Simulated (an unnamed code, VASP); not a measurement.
## Cross-check of BeTe between VASP and the unnamed code

Wanted: the spread between two codes on one cell, functional and k mesh.

Method: plane waves, with VASP 6.6.1 beside it; G0W0 gap at PBE, in the unnamed code.

### 1. The structure

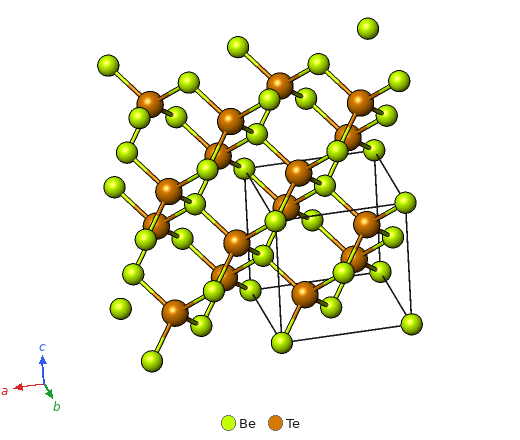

Start, viewed from a free direction; beryllium green, tellurium orange. 2×1×2 cells are drawn. This picture shows the conventional cell, with its axes. Bonds to atoms that aren't drawn are left out. Some periodic images of atoms are drawn too.

### 2. VASP: G0W0 gap, PBE

Quasiparticle shifts depend on high empty states and on the cores, so they are the hardest test of two PAW sets.

Lines of VASP's logs that name or quote its potential files are left out.

The input, INCAR:

```
SYSTEM = BeTe
PREC = Accurate
ENCUT = 300
ISMEAR = 0
SIGMA = 0.01
LREAL = .FALSE.
GGA = PE
NBANDS = 104
ALGO = EVGW0
NELMGW = 1
ENCUTGW = 100
NOMEGA = 48
PRECFOCK = Fast
NBANDSGW = 16
LWAVE = .TRUE.
LCHARG = .FALSE.
```

The input, POSCAR:

```
BeTe
1.0
    0.0000000000      2.8314587876      2.8314587876
    2.8314587876      0.0000000000      2.8314587876
    2.8314587876      2.8314587876      0.0000000000
Be Te
1 1
Direct
    0.0000000000      0.0000000000      0.0000000000
    0.7500000000      0.7500000000      0.7500000000
```

The input, KPOINTS:

```
Automatic mesh
0
Gamma
6 6 6
0 0 0
```

PAW data sets: Be_GW and Te_GW (PBE family, release 64).

The run is started by

```console
> mpirun -np 8 vasp_std
```

Numbers of over 12 decimals in the logs are rounded to 6 here.

Output:

```text
[banner, memory and clock lines left out]
running    8 mpi-ranks, on    1 nodes
 distrk:  each k-point on    8 cores,    1 groups
 distr:  one band on    1 cores,    8 groups

 POSCAR found type information on POSCAR BeTe
 POSCAR found :  2 types and       2 ions
|                                                                             |
|           W    W    AA    RRRRR   N    N  II  N    N   GGGG   !!!           |
|           W    W   A  A   R    R  NN   N  II  NN   N  G    G  !!!           |
|           W    W  A    A  R    R  N N  N  II  N N  N  G       !!!           |
|           W WW W  AAAAAA  RRRRR   N  N N  II  N  N N  G  GGG   !            |
|           WW  WW  A    A  R   R   N   NN  II  N   NN  G    G                |
|           W    W  A    A  R    R  N    N  II  N    N   GGGG   !!!           |
|                                                                             |
|     For optimal performance we recommend to set                             |
|       NCORE = 2 up to number-of-cores-per-socket                            |
|     NCORE specifies how many cores store one orbital (NPAR=cpu/NCORE).      |
|     This setting can greatly improve the performance of VASP for DFT.       |
|     The default, NCORE=1 might be grossly inefficient on modern             |
|     multi-core architectures or massively parallel machines. Do your        |
|     Unfortunately you need to use the default for GW and RPA                |
|     calculations (for HF NCORE is supported but not extensively tested      |
|     yet).                                                                   |
|                                                                             |

|                                                                             |
|           W    W    AA    RRRRR   N    N  II  N    N   GGGG   !!!           |
|           W    W   A  A   R    R  NN   N  II  NN   N  G    G  !!!           |
|           W    W  A    A  R    R  N N  N  II  N N  N  G       !!!           |
|           W WW W  AAAAAA  RRRRR   N  N N  II  N  N N  G  GGG   !            |
|           WW  WW  A    A  R   R   N   NN  II  N   NN  G    G                |
|           W    W  A    A  R    R  N    N  II  N    N   GGGG   !!!           |
|                                                                             |
|     The default for ENCUTGWSOFT is different in this version of VASP.       |
|     please manually set ENCUTGWSOFT =100 in the INCAR file.                 |
|                                                                             |

 LDA part: xc-table for (Slater+PW92), standard interpolation
 found WAVECAR, reading the header
 POSCAR, INCAR and KPOINTS ok, starting setup
 FFT: planning ... GRIDC
 FFT: planning ... GRID_SOFT
 FFT: planning ... GRID
 reading WAVECAR
 the WAVECAR file was read successfully
 initial charge from wavefunction

 The Fermi energy was updated, please check that it is located mid-gap
 values below the HOMO (VB) or above the LUMO (CB) will cause erroneous energies
 E-fermi :   5.6685

 calculate exact exchange contribution
 the WAVEDER file was read successfully
energies w=
    0.000    0.000    0.624    0.000    1.245    0.000    1.861    0.000
    2.470    0.000    3.070    0.000    3.661    0.000    4.241    0.000
    4.810    0.000    5.369    0.000    5.918    0.000    6.457    0.000
    6.989    0.000    7.515    0.000    8.036    0.000    8.554    0.000
    9.071    0.000    9.590    0.000   10.111    0.000   10.639    0.000
   11.175    0.000   11.722    0.000   12.284    0.000   12.864    0.000
   13.466    0.000   14.094    0.000   14.755    0.000   15.455    0.000
   16.200    0.000   17.000    0.000   17.864    0.000   18.808    0.000
   19.846    0.000   20.998    0.000   22.292    0.000   23.761    0.000
   25.448    0.000   27.415    0.000   29.743    0.000   32.550    0.000
   36.007    0.000   40.372    0.000   46.063    0.000   53.787    0.000
   64.856    0.000   82.005    0.000  112.030    0.000  177.823    0.000
 responsefunction array rank=     120
 LDA part: xc-table for (Slater+PW92), standard interpolation

 allocating   6 responsefunctions rank=   120
 shmem allocating  48 responsefunctions rank=   120
 response function shared by NCSHMEM nodes    1
 Doing            6  frequencies on each core in blocks of           48
NQ=   1    0.0000    0.0000    0.0000,
|.........|.........|.........|.........|.........|.........|.........|.........
 performed        226000 updates of chi_q(r,r)
 total number of BLAS operations         23.09 Gflops
NQ=   2    0.1667    0.0000    0.0000,
|.........|.........|.........|.........|.........|.........|.........|.........
 performed        678000 updates of chi_q(r,r)
 total number of BLAS operations         62.23 Gflops
NQ=   3    0.3333    0.0000    0.0000,
|.........|.........|.........|.........|.........|.........|.........|.........
 performed       1130000 updates of chi_q(r,r)
 total number of BLAS operations         96.99 Gflops
NQ=   4    0.5000    0.0000    0.0000,
|.........|.........|.........|.........|.........|.........|.........|.........
 performed       1502000 updates of chi_q(r,r)
 total number of BLAS operations        131.74 Gflops
NQ=   5    0.1667    0.1667    0.0000,
|.........|.........|.........|.........|.........|.........|.........|.........
 performed       1954000 updates of chi_q(r,r)
 total number of BLAS operations        171.64 Gflops
NQ=   6    0.3333    0.1667    0.0000,
|.........|.........|.........|.........|.........|.........|.........|.........
 performed       2692000 updates of chi_q(r,r)
 total number of BLAS operations        234.32 Gflops
NQ=   7    0.5000    0.1667    0.0000,
|.........|.........|.........|.........|.........|.........|.........|.........
 performed       3430000 updates of chi_q(r,r)
 total number of BLAS operations        299.47 Gflops
NQ=   8   -0.3333    0.1667    0.0000,
|.........|.........|.........|.........|.........|.........|.........|.........
 performed       4168000 updates of chi_q(r,r)
 total number of BLAS operations        362.15 Gflops
NQ=   9   -0.1667    0.1667    0.0000,
|.........|.........|.........|.........|.........|.........|.........|.........
 performed       4800000 updates of chi_q(r,r)
 total number of BLAS operations        411.71 Gflops
NQ=  10    0.3333    0.3333    0.0000,
|.........|.........|.........|.........|.........|.........|.........|.........
 performed       5252000 updates of chi_q(r,r)
 total number of BLAS operations        450.85 Gflops
NQ=  11    0.5000    0.3333    0.0000,
|.........|.........|.........|.........|.........|.........|.........|.........
 performed       5990000 updates of chi_q(r,r)
 total number of BLAS operations        512.32 Gflops
NQ=  12   -0.3333    0.3333    0.0000,
|.........|.........|.........|.........|.........|.........|.........|.........
 performed       6622000 updates of chi_q(r,r)
 total number of BLAS operations        563.90 Gflops
NQ=  13    0.5000    0.5000    0.0000,
|.........|.........|.........|.........|.........|.........|.........|.........
 performed       6947000 updates of chi_q(r,r)
 total number of BLAS operations        594.31 Gflops
NQ=  14    0.5000    0.3333    0.1667,
|.........|.........|.........|.........|.........|.........|.........|.........
 performed       7785000 updates of chi_q(r,r)
 total number of BLAS operations        662.73 Gflops
NQ=  15   -0.3333    0.3333    0.1667,
|.........|.........|.........|.........|.........|.........|.........|.........
 performed       8570000 updates of chi_q(r,r)
 total number of BLAS operations        730.67 Gflops
NQ=  16   -0.3333    0.5000    0.1667,
|.........|.........|.........|.........|.........|.........|.........|.........
 performed       9205000 updates of chi_q(r,r)
 total number of BLAS operations        785.65 Gflops
 resolving degeneracies of screened two electron integrals

 calculate QP shifts <psi_nk| G(iteration)W_0 |psi_nk>: iteration 1
 writing wavefunctions
 entering main loop
```

From OUTCAR (step 2):

```text
ion  position               nearest neighbor table
   1  0.000  0.000  0.000-   2 2.45   2 2.45   2 2.45   2 2.45
   2  0.750  0.750  0.750-   1 2.45   1 2.45   1 2.45   1 2.45

  LATTYP: Found a face centered cubic cell.
 ALAT       =     5.6629175752

 Subroutine GETGRP returns: Found 24 space group operations
 (whereof 24 operations were pure point group operations)

The static configuration has the point symmetry T_d .

 Found     16 irreducible k-points:

   k-points           NKPTS =     16   k-points in BZ     NKDIM =    216   number of bands    NBANDS=    104

   dimension x,y,z NGX =    24 NGY =   24 NGZ =   24
   dimension x,y,z NGXF=    48 NGYF=   48 NGZF=   48

   ENCUT  =  300.0 eV  22.05 Ry    4.70 a.u.   5.66  5.66  5.66*2*pi/ulx,y,z

   NELECT =       8.0000    total number of electrons

  energy-cutoff  :      300.00
  volume of cell :       45.40
      direct lattice vectors                 reciprocal lattice vectors
     0.000000000  2.831458788  2.831458788    -0.176587419  0.176587419  0.176587419
     2.831458788  0.000000000  2.831458788     0.176587419 -0.176587419  0.176587419
     2.831458788  2.831458788  0.000000000     0.176587419  0.176587419 -0.176587419

 k-points in reciprocal lattice and weights: Automatic mesh
   0.00000000  0.00000000  0.00000000       0.005
   0.16666667  0.00000000  0.00000000       0.037
   0.33333333  0.00000000  0.00000000       0.037
   0.50000000  0.00000000  0.00000000       0.019
   0.16666667  0.16666667  0.00000000       0.028
   0.33333333  0.16666667  0.00000000       0.111
   0.50000000  0.16666667  0.00000000       0.111
  -0.33333333  0.16666667  0.00000000       0.111
  -0.16666667  0.16666667  0.00000000       0.056
[...]
-0.33333333  0.33333333  0.16666667       0.111
  -0.33333333  0.50000000  0.16666667       0.056

 E-fermi :   5.6685

 QP shifts <psi_nk| G(iteration)W_0 |psi_nk>: iteration 1
 for sc-GW calculations column KS-energies equals QP-energies in previous step
 and V_xc(KS)=  KS-energies - (<T + V_ion + V_H > + <T+V_H+V_ion>^1  + <V_x>^1)
 k-point   1 :       0.0000    0.0000    0.0000
  band No.  KS-energies  QP-energies   sigma(KS)   V_xc(KS)     V^pw_x(r,r')   Z            occupation Imag(sigma)
      1      -7.5302      -8.2109     -11.7235     -10.7674     -17.5911       0.7119       2.0000       1.1780
      2       4.6624       4.0603     -11.8197     -11.0524     -12.7599       0.7848       2.0000       0.0542
      3       4.6624       4.0603     -11.8197     -11.0524     -12.7599       0.7848       2.0000       0.0542
      4       4.6624       4.0603     -11.8197     -11.0524     -12.7599       0.7848       2.0000       0.0542
      5       8.2902       8.6617      -8.8169      -9.2991      -4.8305       0.7704       0.0000      -0.0770
      6       8.2902       8.6617      -8.8169      -9.2991      -4.8305       0.7704       0.0000      -0.0770
      7       8.2902       8.6617      -8.8169      -9.2991      -4.8305       0.7704       0.0000      -0.0770
      8       8.3605       8.9242      -8.8827      -9.6111      -4.8417       0.7737       0.0000      -0.0780
    ...

 k-point   2 :       0.1667    0.0000    0.0000
  band No.  KS-energies  QP-energies   sigma(KS)   V_xc(KS)     V^pw_x(r,r')   Z            occupation Imag(sigma)
      1      -7.2778      -7.9281     -11.7512     -10.8370     -17.5342       0.7114       2.0000       1.1364
      2       2.7008       2.0230     -11.2594     -10.3726     -12.7442       0.7642       2.0000       0.0723
      3       4.2941       3.6799     -11.6720     -10.8853     -12.6858       0.7808       2.0000       0.0552
      4       4.2941       3.6799     -11.6720     -10.8853     -12.6858       0.7808       2.0000       0.0552
      5       8.0977       8.4996      -8.7953      -9.3146      -4.8487       0.7739       0.0000      -0.0756
      6       8.8231       9.2079      -8.9359      -9.4377      -4.8057       0.7670       0.0000      -0.0837
      7       8.8231       9.2079      -8.9359      -9.4377      -4.8057       0.7670       0.0000      -0.0837
      8      10.3502      10.8306      -9.3067      -9.9426      -4.8135       0.7555       0.0000      -0.1099
    ...

 k-point   3 :       0.3333    0.0000    0.0000
  band No.  KS-energies  QP-energies   sigma(KS)   V_xc(KS)     V^pw_x(r,r')   Z            occupation Imag(sigma)
      1      -6.6493      -7.2290     -11.8722     -11.0608     -17.4240       0.7145       2.0000       1.0328
      2       0.2848      -0.5077     -10.9343      -9.8423     -13.4941       0.7259       2.0000       0.1392
      3       3.7651       3.1189     -11.5826     -10.7503     -12.7811       0.7764       2.0000       0.0603
      4       3.7651       3.1189     -11.5826     -10.7503     -12.7811       0.7764       2.0000       0.0603
      5       7.8077       8.1724      -8.8371      -9.3069      -4.9660       0.7765       0.0000      -0.0734
      6       9.2886       9.6496      -8.7658      -9.2367      -4.5169       0.7666       0.0000      -0.0909
      7       9.2886       9.6496      -8.7658      -9.2367      -4.5169       0.7666       0.0000      -0.0909
      8      12.4086      12.6716      -8.2318      -8.5875      -3.0243       0.7394       0.0000      -0.1906
    ...

 k-point   4 :       0.5000    0.0000    0.0000
  band No.  KS-energies  QP-energies   sigma(KS)   V_xc(KS)     V^pw_x(r,r')   Z            occupation Imag(sigma)
      1      -6.2265      -6.7549     -12.0130     -11.2752     -17.3913       0.7161       2.0000       0.9567
      2      -0.7761      -1.6059     -10.7159      -9.5456     -13.7917       0.7090       2.0000       0.2000
      3       3.5568       2.8982     -11.5715     -10.7190     -12.8534       0.7725       2.0000       0.0630
      4       3.5568       2.8982     -11.5715     -10.7190     -12.8534       0.7725       2.0000       0.0630
      5       7.6942       8.0478      -8.8605      -9.3149      -5.0179       0.7781       0.0000      -0.0726
      6       9.2707       9.6007      -8.6113      -9.0401      -4.3964       0.7694       0.0000      -0.0900
      7       9.2707       9.6007      -8.6113      -9.0401      -4.3964       0.7694       0.0000      -0.0900
      8      12.4925      12.5957      -7.4442      -7.5822      -2.3018       0.7476       0.0000      -0.1861
    ...

[... 4 further parts left out ...]
```

(Part 1 of 2 ends here.)

[Lines on the potential files, build, host, timing and source positions are cut from VASP's logs without a mark.]

[Logs are printed without paths, hosts, clocks, repeated set-up lines and the standing remarks that a program may print on its own settings, such as how far it seeks lower states.]

[Hosts, paths, dates, database ids (printed as entryN), source tags and the programs' standing remarks are cut or masked in the printed files.]
